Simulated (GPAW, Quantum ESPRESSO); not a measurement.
Consider AlWO4 (Cmmm).

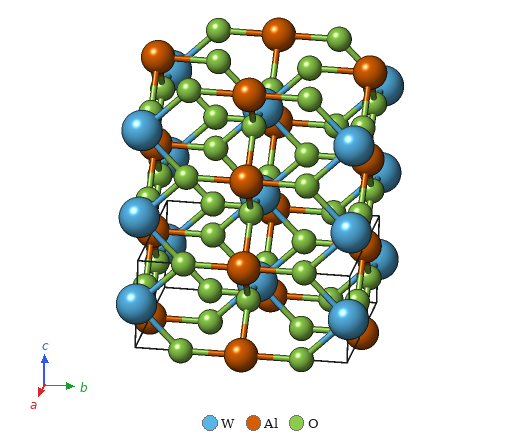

The structure (tungsten blue, aluminium orange, oxygen green). 1×1×3 conventional cells are drawn. Some periodic images of atoms are drawn too.

```xyz
6
Lattice="3.1717 -3.3217 0.0000 3.1717 3.3217 0.0000 0.0000 0.0000 2.8222" Properties=species:S:1:pos:R:3 pbc="T T T"
W     0.0000    0.0000    1.4111
Al    3.1717    0.0000    0.0000
O     3.1717    1.8914    0.0000
O     3.1717   -1.8914    0.0000
O     4.4296    0.0000    1.4111
O     1.9138    0.0000    1.4111
```

Absorber: atom 2, with 6 O at 1.89 Å (octahedral, site symmetry mmm). Method: Quantum ESPRESSO XSpectra, LDA, excited-electron core hole (neutral cell), 30-atom cell with 6.6 Å between holes, 5×5×5 k points, dipole transitions, Lorentzian half width 0.3 eV up to 4 eV, rising linearly to 2.5 eV at 25 eV, without spin-orbit coupling.

What does the Al K edge look like?

Main maxima up to 24 eV above the zero (height): 0.7 eV (0.21), 6.3 eV (1.93) and 8.8 eV (2.65). A K edge sees empty p states on the absorber. The total-energy difference is 1564.98 eV. One term is added: -13.88 eV, since the hole is spin-paired here and a spin-polarised one costs that much less in the free atom (computed apart). The photon energy is then 1551.10 eV. The tabulated edge of the element is 1559 eV. The functional leaves an error in such absolute values: in the free atom LDA prices this hole 7.2 eV below PBE (computed apart), and PBE is itself good to a few eV.

The Al K spectrum (energy from the energy zero of the input (xe0, at the border of filled and empty states); intensity scaled to a mean of 1 over the first 20 eV; the points at xe0, where the cut of filled states can leave a spike, are interpolated; polarised curves are means over the symmetry-equivalent atoms):

```tsv
E (eV)	isotropic	ε ∥ x	ε ∥ y	ε ∥ z
-2.0	0.02	0.02	0.02	0.02
-0.5	0.05	0.06	0.04	0.05
1.0	0.18	0.15	0.13	0.27
2.5	0.09	0.08	0.11	0.09
4.0	0.31	0.18	0.38	0.37
5.5	1.18	1.55	0.98	1.01
7.0	1.59	2.12	1.42	1.22
8.5	2.57	1.78	3.10	2.82
10.0	2.17	1.83	2.28	2.39
11.5	1.44	1.20	1.25	1.88
13.0	0.92	0.79	0.81	1.17
14.5	0.71	0.76	0.70	0.66
16.0	0.65	0.72	0.74	0.49
17.5	0.61	0.63	0.66	0.53
19.0	0.57	0.55	0.56	0.59
20.5	0.50	0.50	0.48	0.53
22.0	0.46	0.50	0.44	0.44
23.5	0.45	0.49	0.45	0.42
25.0	0.49	0.51	0.50	0.45
26.5	0.54	0.55	0.58	0.50
28.0	0.62	0.62	0.66	0.56
29.5	0.66	0.68	0.68	0.62
31.0	0.64	0.68	0.63	0.62
```

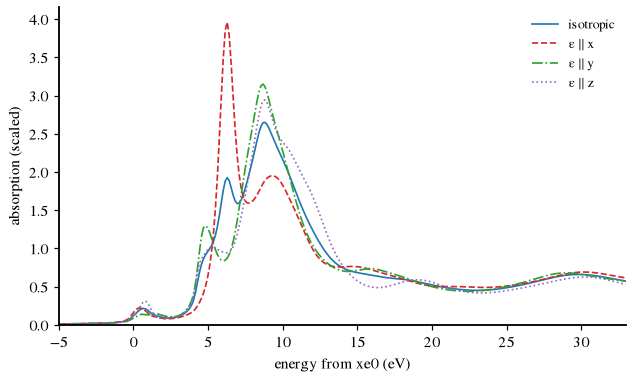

The Al K edge.

The primitive cell holds an odd number of electrons, so a spin-paired run has to come out metallic; that is right for a metal, but some such compounds are magnetic or distorted insulators. Lifetime broadening is put in by hand, and intensities beyond about 20 eV depend on it and on the partial waves; weight that the partial waves miss at high energy is lost. The structure is a computed Materials Project entry and may be a hypothetical form.

What the underlying runs cost (LDA, AlWO4, cutoff 50 Ry), on shared hosts:

| program | run | atoms | k-mesh | core hole | hardware | wall time |
| --- | --- | --- | --- | --- | --- | --- |
| Quantum ESPRESSO's pw.x | SCF | 6 | 6×6×9 | – | 4 MPI ranks of Arm Neoverse V1 | 25 s |
| Quantum ESPRESSO's pw.x | SCF | 30 | 4×4×4 | XCH | 4 MPI ranks of Arm Neoverse V1 | 9.4 min |
| Quantum ESPRESSO's xspectra.x | a stored spectrum broadened anew | 30 | 5×5×5 | XCH | 1 thread of Arm Neoverse V1 | 7.3 s |

Each time is that of one step. Some steps read the files of earlier runs, which need not all be listed here.

[Banner, clock and machine lines of the logs are left out without a mark of their own.]

[Logs are printed without paths, hosts, clocks, repeated set-up lines and the standing remarks that a program may print on its own settings, such as how far it seeks lower states.]

[Hosts, paths, dates, database ids (printed as entryN), source tags and the programs' standing remarks are cut or masked in the printed files.]

[Lists of maxima count a maximum above −3 eV only where it reaches 4 % of the highest in the window and stands out from its surroundings by 2 % of it (1.5 % where it reaches 55 %); shoulders and weaker maxima are passed over, and of the rest the first, up to two pre-edge ones and the few strongest are named.]

[This study's Quantum ESPRESSO runs used version 7.5.]
